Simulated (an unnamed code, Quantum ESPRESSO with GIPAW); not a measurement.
# YSF: relaxing the structure ahead of an NMR calculation

Shieldings are sensitive to bond lengths. How much do they change when the atoms of YSF are relaxed?

Method: DFT, LDA, plane-wave PAW (pslibrary 1.0.0 recipes), relaxation, in Quantum ESPRESSO with GIPAW 8.0dev (patched build).

## 1. Set-up

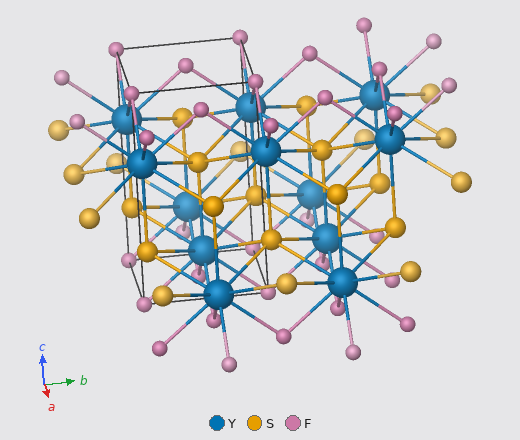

The cell as given, slightly off an axis (yttrium blue, sulfur orange, fluorine pink). 2×2×1 cells are drawn. Some periodic images of atoms are drawn too.

Coordinates:

```cif
data_structure
_symmetry_space_group_name_H-M 'P4/nmm:1'
_symmetry_Int_Tables_number 129
_cell_length_a 3.7730
_cell_length_b 3.7730
_cell_length_c 6.8267
_cell_angle_alpha 90.000
_cell_angle_beta 90.000
_cell_angle_gamma 90.000
_cell_volume 97.18
loop_
_atom_site_label
_atom_site_type_symbol
_atom_site_symmetry_multiplicity
_atom_site_Wyckoff_symbol
_atom_site_fract_x
_atom_site_fract_y
_atom_site_fract_z
_atom_site_occupancy
Y1 Y 2 c 0.50000 0.00000 0.77277 1
S1 S 2 c 0.50000 0.00000 0.35443 1
F1 F 2 a 0.50000 0.50000 0.00000 1
```

## 2. A first single point

A self-consistent run at fixed geometry supplies the density and the potential.

Contents of input.yaml:

```yaml
crystal:
  lattice:
    - [3.77298504, 0.0, 0.0]
    - [0.0, 3.77298504, 0.0]
    - [0.0, 0.0, 6.82666712]
  atoms:
    - { symbol: "Y", position: [0.5, 0.0, 0.77277198] }
    - { symbol: "Y", position: [0.0, 0.5, 0.22722802] }
    - { symbol: S, position: [0.5, 0.0, 0.35443281] }
    - { symbol: S, position: [0.0, 0.5, 0.64556719] }
    - { symbol: F, position: [0.5, 0.5, 0.0] }
    - { symbol: F, position: [0.0, 0.0, 0.0] }
kpoints:
  mp_grid: { grid: [5, 5, 3] }
scf:
  occupations: { method: fermi_dirac, width: 0.02 }
hamiltonian:
  xc: lda
output:
  forces: true
  stress: true
  efg: { quadrupole_moments_barn: { S: -0.0694 } }
```

The run is started by

```bash
$ dft run input.yaml --threads 4 --pin off --max-ram 8192MiB --backend cpu --events-out ev --progress --plain --runs-dir out
```

Numbers of over 12 decimals in the logs are rounded to 6 here.

The program printed:

```text
Y: output.efg is read without spin–orbit coupling, which moves field gradients at and beside such atoms by some per cent and up to a factor of two; PAW files take it under magnetization.noncollinear and magnetization.spin_orbit
Engine: dft, aarch64-unknown-linux-gnu
Pseudopotentials: kind: paw
Pseudopotential: Y, paw, valence charge 11, recommended cutoff 420 eV (normal), Y.paw
Pseudopotential: S, paw, valence charge 6, recommended cutoff 420 eV (normal), S.paw
Pseudopotential: F, paw, valence charge 7, recommended cutoff 420 eV (normal), F.paw
Functional definition: SPW92
  exchange = slater_x
  correlation = pw_c
Crystal: 6 atoms, lattice volume = 97.180 Å³
Basis set: ecut = 420 eV, 1887 PW (Γ)
Bands: 30, of which v1, the nominal top of the filled ones, is band 24 counted from 1 (23 counted from 0)
Symmetry: 16 space group operations
Space group: P4/nmm (ITA 129), of the structure as read, at distance tolerance 4.6e-5 Å
k-points: 12 of 75
Non-local potential: Y, projectors of the file, l = 0: 3, l = 1: 2, l = 2: 2, l = 3: 1
Non-local potential: S, projectors of the file, l = 0: 2, l = 1: 2, l = 2: 2
Non-local potential: F, projectors of the file, l = 0: 2, l = 1: 2, l = 2: 1
PAW form: soft (Blöchl's): semilocal exchange-correlation on the pseudo side does not see the compensation charge
PAW frozen core: Y, regenerated for the run's functional, and the local potential with it (the file was generated under x = pbe(κ = 0.804, μ = 0.219515), c = pbe(β = 0.066725))
PAW frozen core: S, regenerated for the run's functional, and the local potential with it (the file was generated under x = pbe(κ = 0.804, μ = 0.219515), c = pbe(β = 0.066725))
PAW frozen core: F, regenerated for the run's functional, and the local potential with it (the file was generated under x = pbe(κ = 0.804, μ = 0.219515), c = pbe(β = 0.066725))
PAW one-centre angular grid: Y, 590 points (default); XC on 64 Gauss nodes
PAW one-centre angular grid: S, 110 points (default); XC on 64 Gauss nodes
PAW one-centre angular grid: F, 110 points (default); XC on 64 Gauss nodes
Initial density: superposition of atomic densities (neutral atoms: chi_scale 0, normalization atom), corrected by the library's trained network
Initial wavefunctions: pseudopotential atomic-orbital guess
Functional: x = slater, c = lda
SCF iter   1: F=—  HF=-10830.926756 eV  |F-HF|=—  |Δ(HF+E_count)|=         —  Δρ=1.47e-2  dr2=1.65e-1  ethr=1.77e-3  ⟨swp⟩=6.2  Hψ=1599  notcnv=0
preconditioner: auto → Resta (q_TF=auto, 2.426 Å⁻¹)  ε∞=3.7  [insulator: Δε(μ)=1.056 eV  Ē_g=15.307 eV  σ=0.020 eV  W_gap=1.00  n_scr=20 (ndim 8)  ℏωp=25.0 eV  f_vac=0.000  D(μ)=0.00/eV (n_scr^D=0)  ε∞_Penn≈3.7]
SCF iter   2: F=—  HF=-10830.885575 eV  |F-HF|=—  |Δ(HF+E_count)|=   4.12e-2  Δρ=5.05e-3  dr2=1.19e-2  ethr=3.44e-4  ⟨swp⟩=2.0  Hψ=765  notcnv=0  defer=18
SCF iter   3: F=—  HF=-10830.883077 eV  |F-HF|=—  |Δ(HF+E_count)|=   2.50e-3  Δρ=2.15e-3  dr2=2.67e-3  ethr=2.49e-5  ⟨swp⟩=2.0  Hψ=549  notcnv=0  defer=6
automatic band count: iteration 3 solves 29 bands in place of 30: the levels show a gap, and the empty bands left out lie too high to hold charge; the band table lists the bands solved (type scf.n_extra_bands for more)
SCF iter   4: F=—  HF=-10830.882678 eV  |F-HF|=—  |Δ(HF+E_count)|=   3.98e-4  Δρ=9.60e-4  dr2=8.75e-4  ethr=5.56e-6  ⟨swp⟩=1.0  Hψ=342  notcnv=0  defer=6
SCF iter   5: F=—  HF=-10830.882501 eV  |F-HF|=—  |Δ(HF+E_count)|=   1.77e-4  Δρ=1.98e-4  dr2=4.22e-5  ethr=1.82e-6  ⟨swp⟩=2.0  Hψ=414  notcnv=0  defer=6
SCF iter   6: F=—  HF=-10830.882500 eV  |F-HF|=—  |Δ(HF+E_count)|=   9.93e-7  Δρ=2.09e-5  dr2=6.91e-7  ethr=8.80e-8  ⟨swp⟩=2.0  Hψ=414  notcnv=0  defer=6
SCF iter   7: F=-10830.882500 eV  HF=-10830.882500 eV  |F-HF|=2.79e-9  |Δ(HF+E_count)|=   4.80e-8  Δρ=2.97e-6  dr2=7.01e-9  ethr=2.08e-10  ⟨swp⟩=4.0  Hψ=1236  notcnv=0
SCF 1 converged in 7 iterations: F = -10830.882500 eV  dr2 = 7.01e-9
[...]
SCF converged after 7 iterations
Free energy (F): -10830.882500 eV
Harris-Foulkes:  -10830.882500 eV  (|F-HF|=2.79e-9)
Internal energy: -10830.882500 eV  (E = F + TS)
E sigma→0 (E₀):  -10830.882500 eV
Fermi energy:    9.951144 eV
--- Per-component energies (eV) ---
  E_band       = -209.360350
  E_kinetic    = 1236.887659
  E_local      = -2559.654278  (includes V_loc(G=0)·N_el)
  E_nonlocal   = 316.349947
  E_hartree    = 917.208596
  E_xc         = -696.112466
  E_vxc        = -779.945341  (∫ρ·V_xc dr)
  E_paw        = -6960.814244  (= ΣΔE_a)
  E_vpaw       = -257.417777  (= ΣTr[D̂ρ^β])
  E_aug_tail   = 0.004063  (compensation charges beyond the density's cutoff)
  E_ewald      = -3085.943847
  E_core_change = 1.192070  (= ΣΔE_core)
  E_smearing   = -0.000000  (= −TS)
  E_closure    = -0.000000  (closes the sum)
  Σ components = -10830.882500   (vs F -10830.882500, Δ=0.00e0)
--- Forces (eV/Å), atoms counted from 1 ---
  atom   1  Y      0.00000000     0.00000000     0.18386572
  atom   2  Y      0.00000000     0.00000000    -0.18386572
  atom   3  S      0.00000000     0.00000000     0.06947436
  atom   4  S      0.00000000     0.00000000    -0.06947436
  atom   5  F      0.00000000     0.00000000    -0.00000000
  atom   6  F      0.00000000     0.00000000     0.00000000
  max |Σ_I F_I| component: 8.67e-18 eV/Å
--- Stress (GPa, compression-positive) ---
       -6.344740       0.000000       0.000000
        0.000000      -6.344740       0.000000
        0.000000       0.000000      -6.404382
  P = ⅓ Tr σ = -6.3646 GPa (-63.646 kbar)
--- PAW observables at the nuclei: V_zz in 10²¹ V/m², potentials from the cell's mean, atoms counted from 1 ---
  atom   1  Y  V_zz =    +2.344712   η = 0.0000   by run symmetry: allowed
            electrostatic potential = -5715.407672 V   contact ρ = none
  atom   2  Y  V_zz =    +2.344712   η = 0.0000   by run symmetry: allowed
            electrostatic potential = -5715.407672 V   contact ρ = none
  atom   3  S  V_zz =    -2.756450   η = 0.0000   by run symmetry: allowed   C_q = +4.6256 MHz
            electrostatic potential = -1637.750047 V   contact ρ = none
  atom   4  S  V_zz =    -2.756450   η = 0.0000   by run symmetry: allowed   C_q = +4.6256 MHz
            electrostatic potential = -1637.750047 V   contact ρ = none
  atom   5  F  V_zz =    +1.734639   η = 0.0000   by run symmetry: allowed
            electrostatic potential = -740.300333 V   contact ρ = none
  atom   6  F  V_zz =    +1.734639   η = 0.0000   by run symmetry: allowed
            electrostatic potential = -740.300333 V   contact ρ = none
```

The job ended after 1.1 s (4 threads of Arm Neoverse V2, shared host; peak memory 0.4 GiB; 2.9 s of CPU time).

The column dr2 measures how far the density is from self-consistency, as an energy; F and HF (Harris–Foulkes) agree once it is small.

| Quantity | Value |
| --- | --- |
| free energy | -10830.8825 eV |
| Fermi energy | 9.951 eV |
| gap by band count | 1.167 eV |
| electrons | 48 |
| symmetry operations | 16 |
| pressure | -6.365 GPa |

The largest force, 0.18 eV/Å, shows that the atoms would still move at this level, mesh and basis. At -6.4 GPa the cell is away from the equilibrium volume of this level: left free, it would shrink.

(Continued in part 2 of 2.)

[Banner, clock, file and message-heading lines were taken out of the pw.x and gipaw.x logs.]

[Logs are printed without paths, hosts, clocks, repeated set-up lines and the standing remarks that a program may print on its own settings, such as how far it seeks lower states.]

[Hosts, paths, dates, database ids (printed as entryN), source tags and the programs' standing remarks are cut or masked in the printed files.]
